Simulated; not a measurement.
# Sr_i in SrAl₂S₄: formation energy and charge states

A Sr interstitial, placed in a void with 6 neighbours (Sr_i) in SrAl₂S₄ (Cccm), in a supercell of 56 atoms. The energies are LDA results of an electronic-structure code, at geometries from PBEsol. Formation energies are given with chemical potentials of the pure elements. For Sr this is the Sr-rich limit, where the defect costs the least; other conditions shift all charge states alike. The solid line is the lowest formation energy, dotted lines continue each charge state, and the slope is the charge.

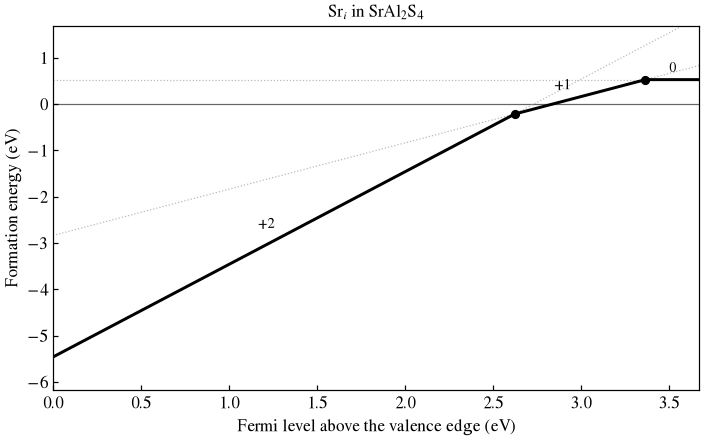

From the valence edge to the conduction edge the lowest charge state goes +2 → +1 → 0. The transition levels are ε(+2/+1) = 2.62 eV and ε(+1/0) = 3.37 eV above the valence edge. The formation energy is negative below about 2.8 eV; the crystal would take up the defect until the Fermi level leaves that range.

| charge state | formation energy at the valence edge (eV) | at the conduction edge (eV) |
| --- | --- | --- |
| +2 | −5.47 | 1.88 |
| +1 | −2.84 | 0.83 |
| 0 | 0.52 | 0.52 |

Charge states from +2 to −1 were run. In charge state −1 carriers would sit in a band of the host, so it is left out. Only this site was run; in some charge states another one may be lower. The corrections for finite cell size reach 1.42 eV. The gap of 3.67 eV is that of LDA, which is as a rule too small; with a hybrid functional levels can move by an eV or more too. The host's structure is taken as given; whether SrAl₂S₄ has it at room conditions isn't tested.

Unless a measurement is named, the values are calculated.

Wall times in the study that this comes from, which may hold more runs than are used here, all on 4 threads of Intel Xeon 6975P-C (Granite Rapids), shared host:

| run | level | formula | atoms | charge | k-mesh | cutoff | wall time |
| --- | --- | --- | --- | --- | --- | --- | --- |
| SCF | LDA, spin-polarised | Sr9Al16S32 | 57 | -1 | 1×1×1 | 420 eV | 25 s |
| SCF | LDA | Sr9Al16S32 | 57 | 0 | 1×1×1 | 420 eV | 10 s |
| SCF | LDA, spin-polarised | Sr9Al16S32 | 57 | +1 | 1×1×1 | 420 eV | 24 s |
| SCF | LDA | Sr9Al16S32 | 57 | +2 | 1×1×1 | 420 eV | 8.4 s |
| SCF | LDA, spin-polarised | Sr9Al16S32 | 57 | 0 | 1×1×1 | 420 eV | 23 s |
| SCF | LDA | SrAl2S4 | 28 | 0 | 1×1×2 | 420 eV | 4 s |
| SCF and bands | LDA | SrAl2S4 | 14 | 0 | 6×6×3 | 420 eV | 78 s |
| place-levels (post-processing) | LDA | Sr9Al16S32 | 57 | 0 | – | – | 0.23 s |

Each time is that of one step. Some steps read the files of earlier runs, which need not all be listed here.
